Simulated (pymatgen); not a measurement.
# MgB₁₂C₂: X-ray and neutron lines compared

MgB₁₂C₂ in the orthorhombic space group Imma, a = 5.604 Å, b = 9.807 Å and c = 7.918 Å (computed by DFT). Both patterns were computed from this one structure by kinematic theory, for Cu Kα₁ radiation (1.5406 Å) and neutrons of 1.909 Å (nuclear scattering alone). The axis Q = 4π sin θ/λ doesn’t depend on the wavelength, so lines of the same planes stand at the same place.

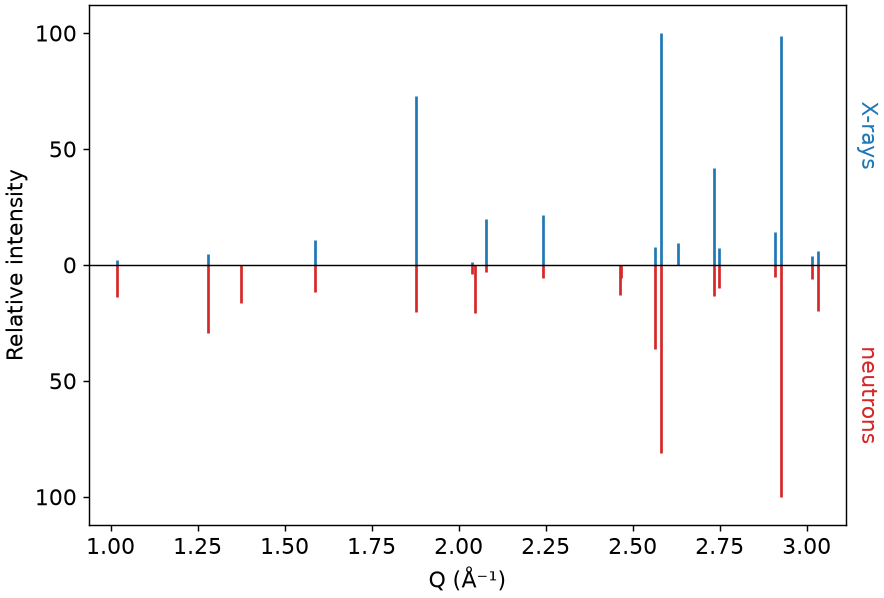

In the range that both cover, (220) (d = 2.433 Å) is the strongest line with X-rays and (123) (d = 2.147 Å) with neutrons. (040) goes from 8 % with X-rays to 36 % with neutrons. (121) goes from 73 % with X-rays to 20 % with neutrons. X-rays scatter from electrons, so Mg with 12 of them outweighs B with 5, and the atoms' scattering falls off towards high Q. Neutrons scatter from nuclei, without such a fall-off, and with scattering lengths that have nothing to do with the number of electrons: 5.4 fm for Mg, 6.6 fm for C and 5.3 fm for B. The X-ray pattern was computed with the atoms at rest, the neutron pattern with B factors of 1.0 to 1.1 Å². Both patterns are scaled to their strongest line in the range shown; lines under about 1 % are missing. The structure is taken as given: this run doesn't tell whether it is the form that the compound takes at room conditions.

Wall times of the underlying runs (pymatgen, MgB12C2), all on 1 thread of Arm Neoverse V2, shared host:

| run | wall time |
| --- | --- |
| X-ray powder pattern | 1.3 s |
| neutron powder pattern | 1.3 s |
